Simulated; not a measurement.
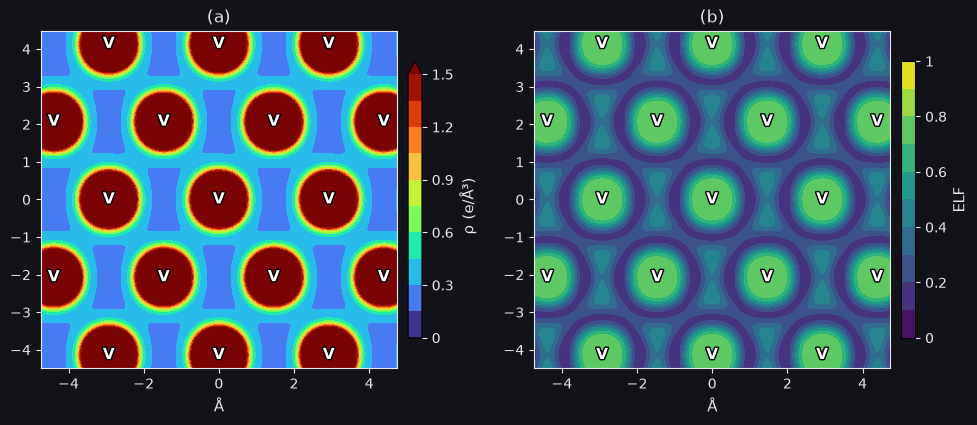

*V. (a) valence charge density (pseudo); (b) electron localisation function on the (11̄0) plane of the conventional cell.*

Space group Im-3m; a structure from a database of computed crystals, not necessarily the ambient phase; computed without spin polarisation.

Theory: DFT LDA, scalar-relativistic, plane waves, PAW.

Core electrons are frozen (PAW), and the valence fields are smoothed inside the atomic spheres.

Q: What does the map show?

A: Atoms in the plane: V.
V–V (2.53 Å): ρ is about 0.32 e/Å³ halfway; the ELF is about 0.20 at the midpoint (no shared electron pair shows on this line).
Between the atoms the lowest density in this plane is 0.26 e/Å³.
The features right at V lie inside the PAW spheres, where the map follows smoothed inner orbitals and isn't to be read closely.

Q: Metal or insulator at this level of theory?

A: It is metallic or semimetallic at this level of theory: no gap opens.

Cost: the LDA cell relaxation behind this took 3 s of wall time on 8 threads of Intel Xeon at 2.7 GHz, with a peak memory of 0.38 GiB. The host was shared, so the time is rough. The program was a development build.
